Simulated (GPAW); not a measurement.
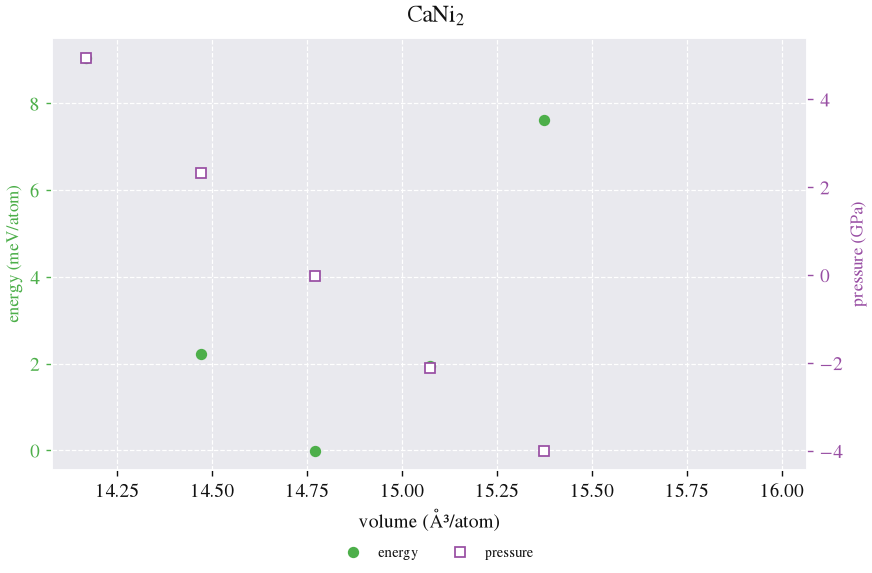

The plot gives the computed energy and pressure against volume for CaNi₂, space group Fd-3m (No. 227).

Cell as given: a = 5.038 Å, b = 5.038 Å, c = 5.038 Å, α = 60.00°, β = 60.00°, γ = 60.00°; 6 atoms.

Calculation (GPAW 26.7.0): PAW DFT in plane waves, on a grid or in atomic orbitals, collinear spins; energies at scaled volumes of the given cell, shape and fractions fixed, counted from the fit's minimum, third-order Birch-Murnaghan fit. Level: SOGGA, collinear spin.

k mesh 4×4×4; occupations Fermi–Dirac; smearing width 0.05 eV; potentials PAW data sets made by gpaw setup for the functional; wave cutoff 600 eV; program settings basis pw.

The points at volume 15.68 Å³/atom and 15.98 Å³/atom are left out of the plot. What values does the calculation give there?

```csv
volume (Å³/atom),energy (meV/atom),pressure (GPa)
15.68,16.67,-5.68
15.98,28.71,-7.18
```

Caveats: coarse k mesh.

Run time: the SOGGA equation of state behind this (6 atoms in its input) took 17 min of wall time on one thread of Arm Neoverse V1. The host was shared, so the time is rough.
